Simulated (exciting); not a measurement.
Consider CdS (Greenockite), space group P6_3mc.

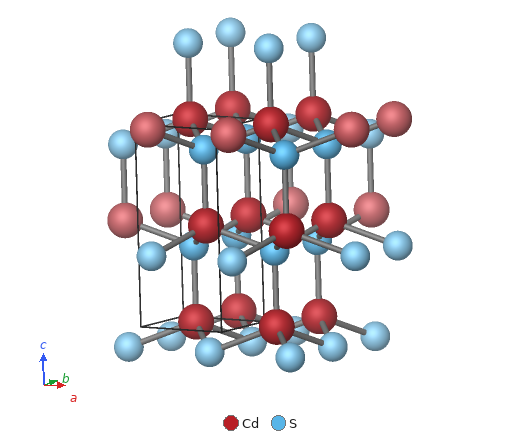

The structure (cadmium red, sulfur blue). 2×2×1 cells are drawn. Some periodic images of atoms are drawn too.

```cif
data_structure
_symmetry_space_group_name_H-M 'P 1'
_symmetry_Int_Tables_number 1
_cell_length_a 4.1500
_cell_length_b 4.1500
_cell_length_c 6.7370
_cell_angle_alpha 90.000
_cell_angle_beta 90.000
_cell_angle_gamma 120.000
_cell_volume 100.48
loop_
_atom_site_label
_atom_site_type_symbol
_atom_site_fract_x
_atom_site_fract_y
_atom_site_fract_z
_atom_site_occupancy
Cd1 Cd 0.66667 0.33333 0.50000 1
Cd2 Cd 0.33333 0.66667 0.00000 1
S3 S 0.66667 0.33333 0.87500 1
S4 S 0.33333 0.66667 0.37500 1
```

Absorber: atom 1, with 4 S at 2.53 Å (tetrahedral, site symmetry 3m). Method: exciting, all-electron LAPW+lo, PBE, exchange and screened direct term (singlet BSE), 4×4×2 shifted k points, 35 conduction bands, |G+q| up to 3 bohr⁻¹ (2 in the exchange term), full RPA screening with nempty = 65, Lorentzian half width 1.25 eV.

The database entry behind the starting cell differs from later determinations by our own check (about 0.35 % long), so it need not match the best structure at ambient conditions.

Question: Predict the Cd L₃ near-edge structure at this level.

Bound core exciton? Undecided on this mesh: the first bright state (over 5 % of the brightest) lies at 0.39 eV from the Kohn–Sham onset and at -0.74 eV from the lowest bare transition of its own mesh. Maxima (height): 3.6 eV (0.85), 10.2 eV (1.00) and 18.8 eV (0.98).

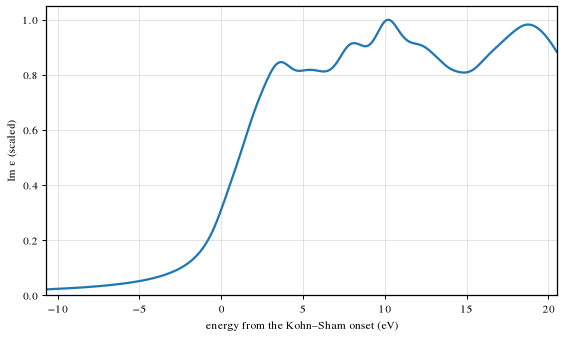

Energy from the Kohn–Sham onset, core level to the lowest empty state found on the meshes used; Im ε in relative units.

With 32 k points the binding energies are rough, and fine structure above the first lines is partly noise of the mesh. Exchange and the short-range direct term aren't converged in the kernel cutoff. The zero comes from the unshifted 4×4×2 ground-state mesh; it is exact only where the band minimum lies on that mesh. The conduction states carry no spin here, so the exchange coupling to the spinor core hole is only partly held. This core level is treated alone, with no coupling to its spin–orbit partner. The Kohn–Sham onset, 3467 eV, is no photon energy (tabulated edge of the element: 3538 eV): the scale needs a rigid shift. Bands and screening come from semilocal DFT, whose small gap overscreens. Vibrations and energy-dependent lifetimes are left out. The structure is a published determination, not relaxed.

Wall times in the study that this comes from, which may hold more runs than are used here (exciting, PBE, LAPW, CdS, 4 atoms, k-mesh 4×4×2), all on 4 MPI ranks of Intel Xeon at 2.70GHz, shared host:

| run | empty bands | runs | wall time |
| --- | --- | --- | --- |
| SCF | – | 2 | 39 to 45 s each |
| core-level BSE | 35 | 1 | 19 min |

Each time is that of one step. Some steps read the files of earlier runs, which need not all be listed here.

[Banner, clock and machine lines of the logs are left out without a mark of their own.]

[Logs are printed without paths, hosts, clocks, repeated set-up lines and the standing remarks that a program may print on its own settings, such as how far it seeks lower states.]

[Hosts, paths, dates, database ids (printed as entryN), source tags and the programs' standing remarks are cut or masked in the printed files.]
